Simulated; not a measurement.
# Li2MnO2: single-point calculation

System: Li2MnO2 (5 atoms in the cell).
Method: DFT r2SCAN+U, scalar-relativistic, plane waves, PAW, Ueff = 3.9 eV on Mn d, spin-polarised.

The structure derives from an entry of the Crystallography Open Database. It belongs to a series of runs on one base structure; here: band edges sought over the zone. Figures and captions count atoms from 1; the log counts them from 0 in places.

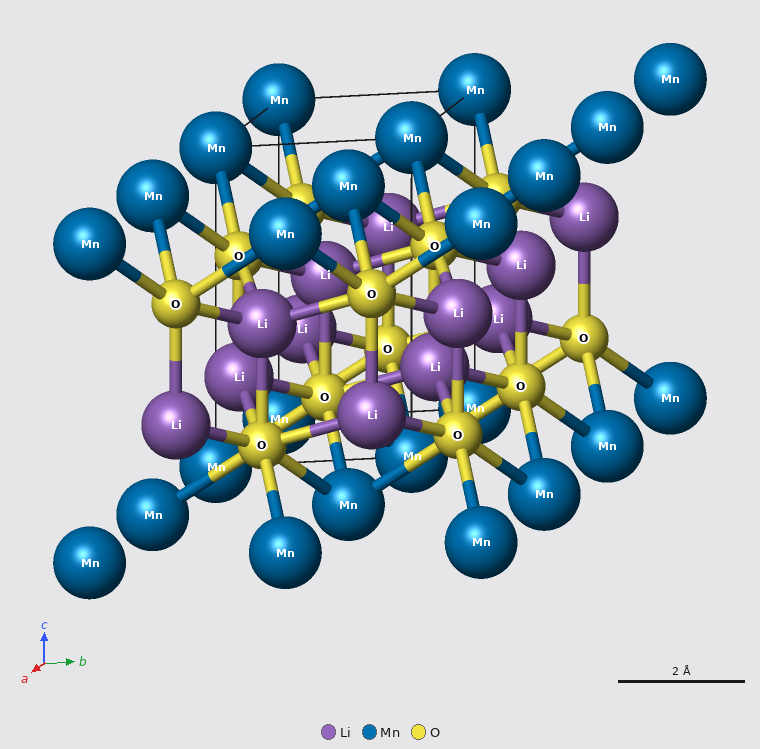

Fig. 1: The input geometry (ball-and-stick view of the cell of the calculation, repeated 3 × 2 × 1, seen slightly off an axis). An atom can appear more than once, as a periodic image.

Input:
```yaml
crystal:
  lattice:
    - [3.190566168, 0.0, 0.0]
    - [-1.595283084, 2.763111354, 0.0]
    - [0.0, 0.0, 5.2631571215]
  atoms:
    - { symbol: Li, position: [0.6666666667, 0.3333333333, 0.3714746097] }
    - { symbol: Li, position: [0.3333333333, 0.6666666667, 0.6285253903] }
    - { symbol: Mn, position: [0.0, 0.0, 0.0], spin: 4.78 }
    - { symbol: O, position: [0.3333333333, 0.6666666667, 0.2485571133] }
    - { symbol: O, position: [0.6666666667, 0.3333333333, 0.7514428867] }
basis:
  ecutwfc: 500
kpoints:
  mp_grid: { grid: [12, 12, 4] }
  band_path: { path: [VBM, CBM], npoints: 2 }
hamiltonian:
  xc: r2scan
  hubbard: { sites: [{ species: Mn, l: d, u_eff: 3.9 }] }
scf:
  occupations: { method: gaussian, width: 0.02 }
output:
  forces: true
  stress: true
  eigenvalues: true
  populations: true
magnetization:
  spin_polarized: true
checkpoint:
  read: start.run
  write: ck
  compress: false
  write_wavefunctions: false
  write_every: 100000
```

Command:
```bash
dft run input.yaml --threads 1 --pin off --max-ram 2560MiB --backend cpu --events-out ev --progress --plain --runs-dir out
```

Output:
```
Li: projections on atomic orbitals take those of the free atom 1s2 2s1, of charge +0.00 (hamiltonian.pseudopotentials.projection_atoms); the dataset's partial waves leave at most 8.9e-11 of an orbital's norm unspanned inside its sphere
Mn: projections on atomic orbitals take those of the free atom [Ne] 3s2 3p6 3d5 4s2, of charge +0.00 (hamiltonian.pseudopotentials.projection_atoms); the dataset's partial waves leave at most 9.0e-7 of an orbital's norm unspanned inside its sphere
O: projections on atomic orbitals take those of the free atom [He] 2s2 2p4, of charge +0.00 (hamiltonian.pseudopotentials.projection_atoms); the dataset's partial waves leave at most 1.9e-8 of an orbital's norm unspanned inside its sphere
Engine: dft, aarch64-unknown-linux-gnu
Pseudopotentials: kind: paw
Pseudopotential: Li, paw, valence charge 3, recommended cutoff 500 eV (meta_gga), Li.paw
Pseudopotential: Mn, paw, valence charge 15, recommended cutoff 500 eV (meta_gga), Mn.paw
Pseudopotential: O, paw, valence charge 6, recommended cutoff 500 eV (meta_gga), O.paw
Functional definition: r2SCAN
  parameter k0 = 0.174
  parameter k1 = 0.065
  parameter a1 = 4.9479
  exchange = r2scan_x(k0 = k0, k1 = k1, a1 = a1)
  correlation = r2scan_c
Crystal: 5 atoms, lattice volume = 46.399 Å³
Basis set: ecut = 500 eV, 1153 PW (Γ), exchange–correlation on 96×96×160 points (64 copies of the dense FFT grid, shifted against one another)
Bands: 24, of which v1, the nominal top of the filled ones, is band 17 counted from 1 (16 counted from 0)
Symmetry: 12 space group operations
Space group: P-3m1 (ITA 164), of the structure as read, at distance tolerance 3.6e-5 Å
Magnetic group: BNS 164.85 (UNI 1315), of the structure as read, at distance tolerance 3.6e-5 Å
k-points: 69 of 576
Non-local potential: Li, projectors of the file, l = 0: 3, l = 1: 2, l = 2: 1
Non-local potential: Mn, projectors of the file, l = 0: 3, l = 1: 2, l = 2: 3, l = 3: 1
Non-local potential: O, projectors of the file, l = 0: 2, l = 1: 2, l = 2: 1
PAW form: soft (Blöchl's): semilocal exchange-correlation on the pseudo side does not see the compensation charge
PAW frozen core: Mn, regenerated for the run's functional (the file was generated under x = pbe(κ = 0.804, μ = 0.2195149727645171), c = pbe(β = 0.06672455060314922))
PAW frozen core: O, regenerated for the run's functional (the file was generated under x = pbe(κ = 0.804, μ = 0.2195149727645171), c = pbe(β = 0.06672455060314922))
PAW one-centre angular grid: Li, 302 points (default); XC on 327 of its mesh's 2665 points in the sphere
PAW one-centre angular grid: Mn, 590 points (default); XC on 160 Gauss nodes
PAW one-centre angular grid: O, 302 points (default); XC on 160 Gauss nodes
Initial density: read from a saved state, or passed on in memory by an earlier SCF of this step, an earlier step, the calling program or the single point that the run made first
Stability of the state it starts from, as read at its close in the collinear treatment: not read, because the mixer in use, unlike msr1, does not test its closes by its own steps (another_mixer); its run was given moments
Starting moments: Σ|m| = 4.78 μB on 1 of 5 sites; this step starts from the density that it was given
Initial wavefunctions: pseudopotential atomic-orbital guess
Functional: x = r2scan, c = r2scan; τ floored in thin density (d = 2e-4 eV/Å³)
iter 1 solved again at ethr=3.31e-9 eV; its pass at ethr=3.10e-3 eV (dr2=1.09e-6 eV) is discarded
SCF iter   1: F=—  HF=-5455.306020 eV  |F-HF|=—  |Δ(HF+E_count)|=         —  Δρ=1.94e-7 (↑1.78e-7 ↓1.94e-7)  dr2=1.38e-11  dr2_τ=6.35e-12  dr2_m=6.00e-13  M=5.000 μB ∫|m|=5.003 μB  β_m=1.20  ethr=3.31e-9  ⟨swp⟩=3.4  Hψ=23114  notcnv=0
preconditioner: auto → Resta (q_TF=auto, 2.578 Å⁻¹)  ε∞=4.0  [insulator: Δε(μ)=3.206 eV  Ē_g=14.541 eV  σ=0.020 eV  W_gap=1.00  n_scr=22 (ndim 8)  ℏωp=25.0 eV  f_vac=0.021  D(μ)=0.00/eV (n_scr^D=0)  ε∞_Penn≈4.0]
spin=Collinear: Resta preconditioning applied to the charge; magnetization (m = ρ↑ − ρ↓) channel mixes plain (no charge-response kernel on spin).
SCF iter   2: F=-5455.306020 eV  HF=-5455.306020 eV  |F-HF|=7.73e-11  |Δ(HF+E_count)|=   1.07e-9  Δρ=1.20e-7 (↑1.19e-7 ↓1.20e-7)  dr2=2.68e-12  dr2_τ=3.17e-12  dr2_m=2.21e-13  M=5.000 μB ∫|m|=5.003 μB  ethr=1.00e-12  ⟨swp⟩=5.0  Hψ=9763  notcnv=0
SCF 1 converged in 2 iterations: F = -5455.306020 eV  dr2 = 2.68e-12
  greatest PAW one-centre occupation: 1.006 electrons in one spin orbital (limit 2), on the Mn atom at site 2 (counted from 0), in its partial waves of l = 1
this state was not tested for a lower state beside it, because the mixer in use, unlike msr1, does not test its closes by its own steps (another_mixer; see scf.mixing.algorithm and scf.lower_state_search)
NSCF: frozen V_eff on 34 k-points
NSCF: frozen V_eff on 34 k-points
NSCF: frozen V_eff on 34 k-points
NSCF: frozen V_eff on 33 k-points
NSCF: frozen V_eff on 18 k-points
NSCF: frozen V_eff on 8 k-points
NSCF: frozen V_eff on 8 k-points
NSCF: frozen V_eff on 8 k-points
NSCF: frozen V_eff on 4 k-points
NSCF: frozen V_eff on 3 k-points
SCF converged after 2 iterations
Magnetization: 5.0000 μB (19.0000 up, 14.0000 down)
Absolute magnetization: 5.0034 μB (∫|ρ↑−ρ↓|, with the PAW one-centre terms)
Spin contamination: 0.0058 ħ² per cell (⟨S²⟩ above its minimum at these occupations)
Per-site moments (μB) at R_I (Å): [(0.00321387065396146, 0.805353955991489), (0.003213870653961552, 0.805353955991489), (4.348199605825514, 0.9319772736704082), (0.08350958903952971, 0.805353955991489), (0.08350958903952964, 0.805353955991489)]
Free energy (F): -5455.306020 eV
Harris-Foulkes:  -5455.306020 eV  (|F-HF|=7.73e-11)
Internal energy: -5455.306020 eV  (E = F + TS)
E sigma→0 (E₀):  -5455.306020 eV
Fermi energy:    8.916729 eV
--- Per-component energies (eV) ---
  E_band       = -507.537149
  E_kinetic    = 698.867011
  E_local      = -3291.614777  (includes V_loc(G=0)·N_el)
  E_nonlocal   = 286.799313
  E_hartree    = 1309.200486
  E_xc         = -277.067680
  E_vxc        = -402.157369  (∫ρ·V_xc dr)
  E_hubbard    = 0.464944  (on-site DFT+U / exact-exchange correction)
  E_vhub       = -9.277328  (the Hubbard potential's part of the band-sum identity)
  E_paw        = -1683.665467  (= ΣΔE_a)
  E_vpaw       = -435.166173  (= ΣTr[D̂ρ^β])
  E_aug_tail   = 0.001865  (compensation charges beyond the density's cutoff)
  E_vtau       = 26.609309  (kinetic-family band-sum trace: ∫τ·v_τ [+ j·A + Jᵃ·Aᵃ] dr)
  E_ewald      = -2497.944789
  E_core_change = -0.346925  (= ΣΔE_core)
  E_smearing   = -0.000000  (= −TS)
  E_closure    = 0.000000  (closes the sum)
  Σ components = -5455.306020   (vs F -5455.306020, Δ=0.00e0)
--- Forces (eV/Å), atoms counted from 1 ---
  atom   1  Li     0.00000000     0.00000000    -0.00368055
  atom   2  Li     0.00000000    -0.00000000     0.00368055
  atom   3  Mn    -0.00000000     0.00000000     0.00000000
  atom   4  O      0.00000000     0.00000000    -0.00028317
  atom   5  O     -0.00000000    -0.00000000     0.00028317
  max |Σ_I F_I| component: 1.85e-17 eV/Å
--- Stress (GPa, compression-positive) ---
       -0.000826       0.000000      -0.000000
        0.000000      -0.000826      -0.000000
       -0.000000      -0.000000      -0.013569
  P = ⅓ Tr σ = -0.0051 GPa (-0.051 kbar)
--- Band table (eV; the first three rows and the last of 138) ---
  k-point 0 ↑: bands = ["-76.3347", "-43.8343", "-43.8165", "-43.8165", "-37.8108", "-37.6339", "-11.0154", "-10.4494", "1.4159", "2.5233", "2.5233", "3.7419", "3.7419", "4.5700", "5.8805", "5.8967", "5.8967", "7.0912", "7.0912", "10.5196", "14.6449", "16.8447", "20.5538", "20.5538"]
  k-point 1 ↑: bands = ["-76.3345", "-43.8343", "-43.8165", "-43.8165", "-37.8102", "-37.6345", "-10.9791", "-10.4982", "1.6715", "2.5399", "2.5399", "3.7382", "3.7382", "4.5184", "5.4199", "5.7800", "5.7800", "7.2102", "7.2102", "11.1249", "14.0679", "16.7712", "20.4865", "20.4865"]
  k-point 2 ↑: bands = ["-76.3344", "-43.8343", "-43.8165", "-43.8165", "-37.8095", "-37.6350", "-10.9339", "-10.5558", "1.9956", "2.5569", "2.5569", "3.7345", "3.7345", "4.3490", "5.0538", "5.6786", "5.6786", "7.3138", "7.3138", "11.9160", "13.3245", "16.6205", "20.4308", "20.4308"]
  k-point 68 ↓: bands = ["-69.7917", "-37.7035", "-37.7035", "-37.3427", "-37.3427", "-37.3182", "-10.1815", "-10.1815", "3.6692", "3.7786", "3.9361", "3.9361", "5.1574", "5.1574", "13.2261", "13.2261", "13.6597", "14.4562", "14.4562", "15.2612", "17.1530", "17.1530", "18.7747", "21.1845"]
Occupation matrices written to [file]
--- Löwdin populations: 5 sites ---
  site symbol       q [e]    m [muB]
     0     Li      2.2829     0.0049
     1     Li      2.2829     0.0049
     2     Mn     13.6898     4.7652
     3      O      7.2352     0.1062
     4      O      7.2352     0.1062
  spilling = 0.008302 (of n_electrons = 33.000000)
```

File populations.tsv:
```
# site	symbol	l	j	q_up	q_dn
# orbitals = lowdin
# n_electrons = 33.000000
# spilling = 0.008302
# projection_atom_Li: 1s2 2s1
# projection_atom_Mn: [Ne] 3s2 3p6 3d5 4s2
# projection_atom_O: [He] 2s2 2p4
0	Li	0_1S	-	0.966165	0.965385
0	Li	0_2S	-	0.177736	0.173609
1	Li	0_1S	-	0.966165	0.965385
1	Li	0_2S	-	0.177736	0.173609
2	Mn	0_3S	-	0.998741	0.998808
2	Mn	0_4S	-	0.239781	0.201546
2	Mn	1_3P	-	2.997659	2.996868
2	Mn	2_3D	-	4.991284	0.265089
3	O	0_2S	-	0.920722	0.902451
3	O	1_2P	-	2.750007	2.662049
4	O	0_2S	-	0.920722	0.902451
4	O	1_2P	-	2.750007	2.662049
```

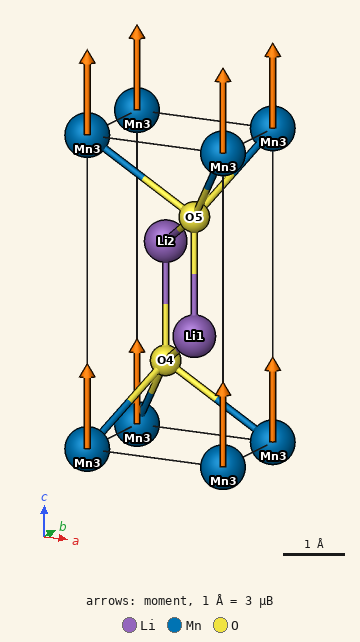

Fig. 2: Magnetic moments of the sites as orange arrows (ball-and-stick view of the cell of the calculation, seen slightly off an axis; atoms are numbered from 1 in the order of the input); small moments hardly show. The run is collinear, so the axis drawn is arbitrary. Site moments: Mn3 (4.35 μB); O4, O5 (0.08 μB). They are counted near the atoms and needn't add up to the moment of the cell.

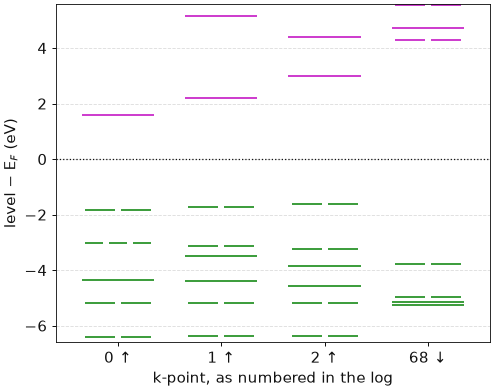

Fig. 3: Kohn–Sham levels near the Fermi level (dotted) at the few k-points that the log prints; levels within 0.02 eV of each other stand side by side. Among these points the highest filled and lowest empty levels are 3.21 eV apart, which is the gap on the mesh.

Key numbers:

```json
{"quantity": "outcome", "value": "converged"}
{"quantity": "space group (tolerance 0.01 Å)", "value": "P-3m1 (164)"}
{"quantity": "electrons treated", "value": "33"}
{"quantity": "free energy", "value": "−5455.3060 eV"}
{"quantity": "Fermi energy", "value": "8.917 eV"}
{"quantity": "gap on the k-point mesh", "value": "3.21 eV"}
{"quantity": "gap on the band path", "value": "3.21 eV"}
{"quantity": "net moment of the cell", "value": "5.00 μB"}
{"quantity": "integrated absolute moment", "value": "5.00 μB"}
{"quantity": "pressure", "value": "−0.01 GPa"}
{"quantity": "largest force (length of the vector)", "value": "0.004 eV/Å"}
{"quantity": "hardware", "value": "1 thread of Arm Neoverse V1, 24 GiB of memory available, shared host"}
{"quantity": "wall time", "value": "37 s"}
{"quantity": "peak memory", "value": "0.59 GiB"}
```

Remarks:

The electronic state found may not be the lowest one. The program warns: the state was not tested for a lower one.
